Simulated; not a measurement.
# V_N-Cd_Al in AlN (P6_3mc), charge −1, part 2 of 2

Wanted: the geometry of V_N-Cd_Al at charge −1 in AlN (P6_3mc), and the states that it brings. We take a cell of 72 host atoms with 1 site emptied and Cd put on another atom's site.

Plane-wave PAW DFT, r2SCAN; relaxation and single points of a defect supercell at fixed charge in a uniform background.

So far: Starting point; Relaxation, r2SCAN.

### 2. Relaxation, r2SCAN (continued)

Level of this step: plane-wave PAW DFT, r2SCAN; relaxation of all atoms of a defect supercell at fixed charge in a uniform background; PAW set soft_1.

The steps of the relaxation:

```csv
step,energy less that of the first step (eV),largest force component (eV/Å)
1,0.0000,9.2005
2,-4.4153,2.8905
3,-5.6576,0.8078
4,-5.6542,0.7080
5,-5.7779,0.1329
6,-5.7829,0.0673
7,-5.7810,0.1374
8,-5.7845,0.0105
```

Relaxation steps 4, 7 were tried and not accepted.

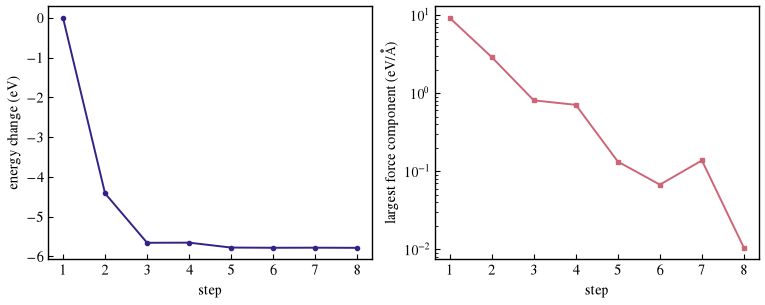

Energy and largest force along the relaxation.

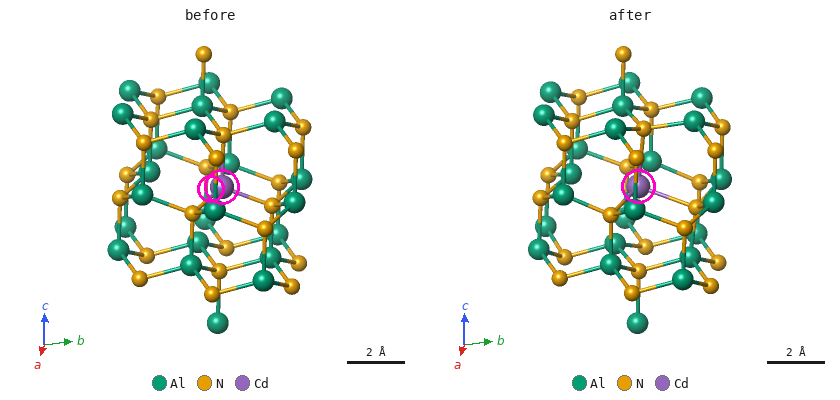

Before and after: the atoms that start within 5 Å of the centre. Cd57, which moves most, is ringed if it is among them. A ring with no atom in it marks the empty centre.

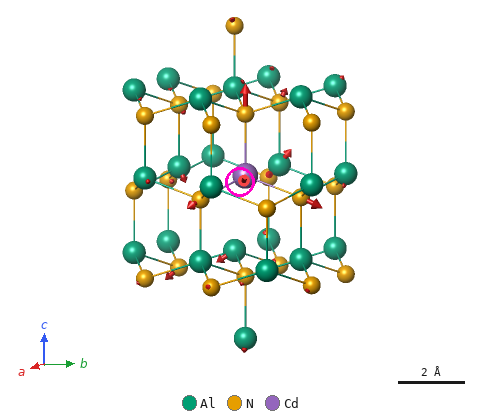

Displacements in the relaxation from the typed sites near the centre, exaggerated; the longest in the cell stands for 0.44 Å. A ring marks the centre wherever it is empty.

The atoms that moved most (Å, from the sites as typed, ahead of the random displacement):

```csv
atom,dx,dy,dz,length
Cd57,-0.402,-0.158,-0.100,0.443
N63,0.000,0.001,0.243,0.243
N66,-0.001,0.169,-0.074,0.184
N58,0.107,-0.058,-0.052,0.132
Al33,0.038,-0.103,-0.073,0.132
N28,0.011,-0.092,-0.085,0.126
Al34,0.008,0.077,0.097,0.124
N39,-0.049,0.028,0.085,0.102
```

The largest force component ends at 0.0105 eV/Å, within the tolerance of 0.02 eV/Å. The energy fell by 5.78 eV, counted from the randomly displaced start.

Neighbours of the ideal centre at the end:

```csv
atom,distance (Å)
Cd57,0.511
Al26,2.335
Al34,2.413
Al33,2.449
N58,2.513
N66,2.558
N63,2.596
Al36,2.942
N59,2.957
```

### 3. Single point on the relaxed structure

The relaxed structure is kept and the sampling changed to a 2×2×2 shifted mesh. This run also reports how far each state near the gap is spread, and the spin density at the nuclei.

The sampling is now a 2×2×2 shifted mesh.

The input, qm1_M1.point/input.yaml:

```yaml
crystal:
  checkpoint: "../qm1_M1.relax.run"
  host: checkpoint
total_charge: -1
basis:
  ecutwfc: 500
  xc_grid: 2
hamiltonian:
  xc: r2scan
  pseudopotentials: { kind: paw, paw: { folder: soft_1 } }
kpoints:
  mp_grid: { grid: [2, 2, 2], shift: [0.5, 0.5, 0.5] }
magnetization:
  spin_polarized: true
  initial_magnetization: 1
  spin_locking: { lock_magnetization: hard }
scf:
  occupations: { method: fermi_dirac, width: 0.01 }
  max_iter: 80
output:
  forces: true
  eigenvalues: true
  charged_corrections:
    epsilon: [4.49, 4.49, 4.72]
    static_epsilon: [8.15, 8.15, 9.65]
    defect_position: [0.666667, 0.5, 0.47]
  eigenstates: { localisation: true }
  populations: true
  efg: {}
checkpoint:
  read: "../qm1_M1.relax.run"
  write: "../qm1_M1.point.run"
  compress: false
  write_wavefunctions: false
  write_every: 100000
```

The run is started by

```sh
dft run input.yaml --threads 8 --pin off --max-ram 15073MiB --backend cpu --events-out ev --progress --plain --runs-dir out
```

Numbers of over 12 decimals in the logs are rounded to 6 here.

The program printed:

```text
[...]
crystal.checkpoint: the structure is that of <dir>, a `relax` run, at its step 8: its result, under r2scan at a charge of -1 e; 71 atoms read, 0 with a starting moment; crystal.structure_sha256 for this input is
Cd: output.efg is read without spin–orbit coupling, which moves field gradients at and beside such atoms by some per cent and up to a factor of two; PAW files take it under magnetization.noncollinear and magnetization.spin_orbit
[...]
Crystal: 71 atoms, lattice volume = 748.907 Å³
Basis set: ecut = 500 eV, 18913 PW (Γ), exchange–correlation on 144×144×150 points (8 copies of the dense FFT grid, shifted against one another)
Bands: 222, of which v1, the nominal top of the filled ones, is band 151 counted from 1 (150 counted from 0)
Symmetry: 1 space group operations
[...]
k-points: 4 of 8 (time reversal used)
[...]
Stability of the state it starts from, as read at its close in the collinear treatment: not read, because the mixer in use, unlike msr1, does not test its closes by its own steps (another_mixer); its run was given moments
Starting moments: Σ|m| = 1 μB on 71 of 71 sites; this step starts from the density that it was given
[...]
SCF iter  11: F=-40749.700818 eV  HF=-40749.700818 eV  |F-HF|=1.53e-10  |Δ(HF+E_count)|=   2.52e-9  Δρ=5.72e-7 (↑5.72e-7 ↓5.51e-7)  dr2=5.68e-9  dr2_τ=6.01e-11  dr2_m=1.27e-10  M=1.000 μB ∫|m|=1.146 μB  ethr=8.05e-12  ⟨swp⟩=3.0  Hψ=3671  notcnv=0
SCF 1 converged in 11 iterations: F = -40749.700818 eV  dr2 = 5.68e-9
[...]
this state was not tested for a lower state beside it, because the mixer in use, unlike msr1, does not test its closes by its own steps (another_mixer; see scf.mixing.algorithm and scf.lower_state_search)
SCF converged after 11 iterations
Magnetization: 1.0000 μB (151.0000 up, 150.0000 down)
Absolute magnetization: 1.1564 μB (∫|ρ↑−ρ↓|, with the PAW one-centre terms)
[...]
Per-site moments (μB) at R_I (Å): [(-0.000219609, 0.776614), (0.000142201, 0.778100), (0.0067725, 0.773606), [... 68 left out ...]
Free energy (F): -40749.700818 eV
[...]
Internal energy: -40749.700818 eV  (E = F + TS)
E sigma→0 (E₀):  -40749.700818 eV
Fermi energy:    11.299530 (↑ 11.299533, ↓ 9.790859) eV
[...]
--- Forces (eV/Å), atoms counted from 1 ---
  atom   1  Al     0.02062719    -0.03120628    -0.10451322
  atom   2  Al    -0.04606637     0.08366788     0.00764731
  [... 23 atoms left out ...]
  atom  26  Al     0.02026514     0.07104427     0.10727743
  [... 5 atoms left out ...]
  atom  32  N      0.00000288    -0.03956912     0.05021283
  atom  33  Al     0.13240855     0.04587277    -0.06682927
  atom  34  Al    -0.09693413    -0.12168295     0.02643198
  [... 1 atom left out ...]
  atom  36  Al    -0.00594494    -0.03257066    -0.04479302
  [... 20 atoms left out ...]
  atom  57  Cd     0.00779672    -0.01607099    -0.07381109
  atom  58  N      0.09518217    -0.05131313     0.04422980
  atom  59  N     -0.00407076     0.06566285    -0.06535360
  [... 3 atoms left out ...]
  atom  63  N     -0.04795845     0.03799802     0.05029716
  [... 2 atoms left out ...]
  atom  66  N     -0.02019608    -0.05235641     0.00365132
  [... 5 atoms left out ...]
  max |Σ_I F_I| component: 1.73e-2 eV/Å
--- PAW observables at the nuclei: V_zz in 10²¹ V/m², potentials from the cell's mean, atoms counted from 1 ---
  [... 50 lines on atoms farther from the defect left out ...]
  atom  26  Al V_zz =    +2.199987   η = 0.5676   by run symmetry: allowed
            electrostatic potential = -1230.473595 V   contact ρ = 10108.805015 e/Å³   contact ρ_s (e/Å³): all electrons +0.352123, valence +0.339774
  [... 10 lines on atoms farther from the defect left out ...]
  atom  32  N  V_zz =    +0.719584   η = 0.4848   by run symmetry: allowed
[...]
atom  33  Al V_zz =    +2.515924   η = 0.5370   by run symmetry: allowed
[...]
atom  34  Al V_zz =    +2.217475   η = 0.0824   by run symmetry: allowed
[...]
atom  36  Al V_zz =    -1.557950   η = 0.5040   by run symmetry: allowed
[...]
atom  57  Cd V_zz =    -8.817954   η = 0.8390   by run symmetry: allowed
[...]
atom  58  N  V_zz =    +1.440165   η = 0.4385   by run symmetry: allowed
[...]
atom  59  N  V_zz =    +0.432786   η = 0.6397   by run symmetry: allowed
[...]
atom  63  N  V_zz =    +0.892283   η = 0.2022   by run symmetry: allowed
[...]
atom  66  N  V_zz =    +1.475686   η = 0.5883   by run symmetry: allowed
[...]
F Makov-Payne    = n/a  (the rows are of the electrons' constant alone; dft place-levels tells what screens the charge)
[...]
--- Band table (eV; the first three rows and the last of 8) ---
[...]
[... further k-points left out ...]
--- Löwdin populations: 71 sites ---
  site symbol       q [e]    m [muB]
     0     Al      1.8730     0.0008
     1     Al      1.8718     0.0028
  [... 23 atoms left out ...]
    25     Al      2.2380     0.0961
  [... 5 atoms left out ...]
    31      N      6.0638     0.0061
    32     Al      2.2466     0.2362
    33     Al      2.2849     0.2255
  [... 1 atom left out ...]
    35     Al      1.9465     0.0176
  [... 20 atoms left out ...]
    56     Cd     18.5244     0.0236
    57      N      6.1497     0.0042
    58      N      6.0664     0.0103
  [... 3 atoms left out ...]
    62      N      6.1530     0.0400
  [... 2 atoms left out ...]
    65      N      6.1575     0.0141
  [... 5 atoms left out ...]
  spilling = 0.008714 (of n_electrons = 301.000000)
```

Wall time 93 s (8 threads of Arm Neoverse V2, shared host); peak memory 7.5 GiB; 10 min of CPU time.

Under r2SCAN at a 2×2×2 shifted mesh the largest force component on this structure is 0.13 eV/Å, so it isn't at rest in these settings.

From eigenstates.tsv, first k-point; energies on the run's zero. The participation number counts the atoms that a state is spread over, of 71; bands count from 0.

```csv
spin,band,energy (eV),occupation,participation,largest share on,share
down,144,6.637,1.00,33.8,N66,0.07
down,145,6.721,1.00,30.0,N58,0.10
down,146,6.743,1.00,35.7,N66,0.06
down,147,7.286,1.00,7.3,N58,0.26
down,148,7.499,1.00,9.7,N63,0.21
down,149,7.719,1.00,13.5,Cd57,0.15
down,150,11.868,0.00,14.1,Cd57,0.14
down,151,11.974,0.00,14.0,Al33,0.15
down,152,12.207,0.00,13.1,Cd57,0.15
down,153,13.069,0.00,66.1,Al40,0.02
down,154,13.125,0.00,66.0,Al37,0.02
up,145,6.712,1.00,30.5,N58,0.10
up,146,6.733,1.00,35.2,N66,0.06
up,147,7.234,1.00,8.0,N58,0.29
up,148,7.408,1.00,10.6,N66,0.24
up,149,7.537,1.00,12.0,N63,0.22
up,150,10.741,1.00,11.4,Al33,0.16
up,151,11.810,0.00,13.2,Al26,0.17
up,152,12.069,0.00,14.0,Cd57,0.14
up,153,13.028,0.00,64.6,Al34,0.03
up,154,13.090,0.00,66.0,Al45,0.02
up,155,13.286,0.00,64.1,Al9,0.03
```

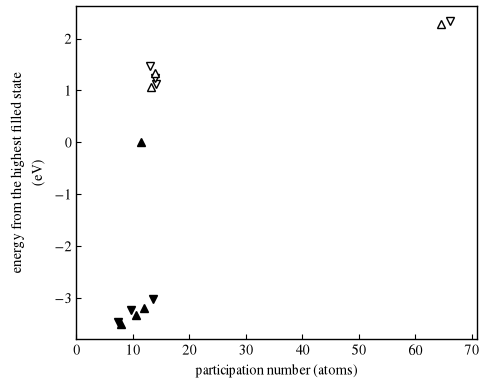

States next to the filling edge at the first k-point: energy against spread. Filled marks are occupied, open marks empty; triangles up and down are the spins.

Under r2SCAN at the first k-point of a 2×2×2 shifted mesh, the highest filled state is spin up, spread over 11 of 71 atoms, and the lowest empty one, 1.07 eV above it, is spin up, spread over 13 of 71 atoms.

Valence electrons by atom (Löwdin), nearest atoms first, with the excess over far atoms of the same element, which can also hold differences between inequivalent host sites (the log counts sites from 0):

```csv
atom,distance from the centre (Å),electrons,excess
Cd57,0.51,18.524,-
Al26,2.34,2.238,0.365
Al34,2.41,2.285,0.412
Al33,2.45,2.247,0.373
N58,2.51,6.150,0.072
N66,2.56,6.157,0.080
N63,2.60,6.153,0.076
Al36,2.94,1.946,0.073
```

The largest moments in the atoms' spheres: N28 0.05, Cd57 0.04, N39 0.04, N63 0.03, Al33 0.03, Al34 0.03 μB.

Contact couplings A = (2/3) μ0 ge μB gN μN ρs / (2S h), for each element's most abundant magnetic isotope:

```csv
atom,isotope,distance from the centre (Å),contact spin density (e/Å³),A (MHz)
Al33,27Al,2.45,1.73,298.7
Al34,27Al,2.41,1.69,291.6
Cd57,111Cd,0.51,1.75,-247.3
Al26,27Al,2.34,0.352,60.8
N28,14N,3.78,0.727,34.8
Al30,27Al,5.31,0.162,28.0
N39,14N,3.33,0.502,24.0
Al41,27Al,4.99,0.135,23.3
N63,14N,2.60,0.366,17.5
N27,14N,3.26,0.263,12.6
```

From the caveats of place-levels on the r2SCAN run of this state at a 2×2×2 shifted mesh, each cut to its opening words:

- charge −1 (1 μB): flagged: stability check not made

### 4. What came out

| Quantity | Value |
| --- | --- |
| charge | −1 |
| total moment | 1.00 μB, locked in the input |
| energy gained in the first finished relaxation of this state as set up | 5.78 eV, from the randomly displaced start |
| largest displacement from the ideal sites | 0.44 Å |
| atoms nearest to the centre | Cd 0.51, Al 2.34, Al 2.41, Al 2.45, N 2.51, N 2.56, N 2.60 Å |
| correction by place-levels, image charge and alignment (r2SCAN) | 0.06 eV |
| highest filled state at the first k-point | spin up, spread over 11 of 71 atoms |
| lowest empty state at the first k-point | 1.07 eV above it, spin up, spread over 13 of 71 atoms |
| largest contact hyperfine coupling | 299 MHz (27Al, Al33) |

What this shows: At charge −1 the cell relaxes by 5.78 eV from its start (a figure that depends in part on that start) in its first finished relaxation; after the last one (r2SCAN) atoms stand up to 0.44 Å from the ideal sites; at the first k-point the highest filled state is spread over 11 of 71 atoms and the lowest empty one lies 1.07 eV above it. place-levels (r2SCAN) holds charge −1 at 1 μB, and puts (0/−1) at 4.30 eV above the valence top, with a gap of 4.88 eV. The energy fell by 5.785 eV from the randomly displaced start; against the sites as typed, Cd57 ends farthest off, by 0.44 Å. Against a neutral run at the same places, place-levels reads the difference in charge as narrow (1.24 Å where it is widest against the cell, wide from 1.40 Å); the carrier so read can be that of either run. Keep in mind: r2SCAN makes the gap too small and tends to spread out bound carriers; spin–orbit coupling, which can matter with heavy atoms, is left out; force components of up to 0.13 eV/Å remain in a run at the final settings.

[Logs are printed without paths, hosts, clocks, repeated set-up lines and the standing remarks that a program may print on its own settings, such as how far it seeks lower states.]

[Hosts, paths, dates, database ids (printed as entryN), source tags and the programs' standing remarks are cut or masked in the printed files.]

[A defect's name tells the site on which it was built; relaxed atoms can leave that site.]

[For some hosts the program warned that the k-mesh of the response run may be too coarse for force constants and the static dielectric constant; such warnings are not shown here.]
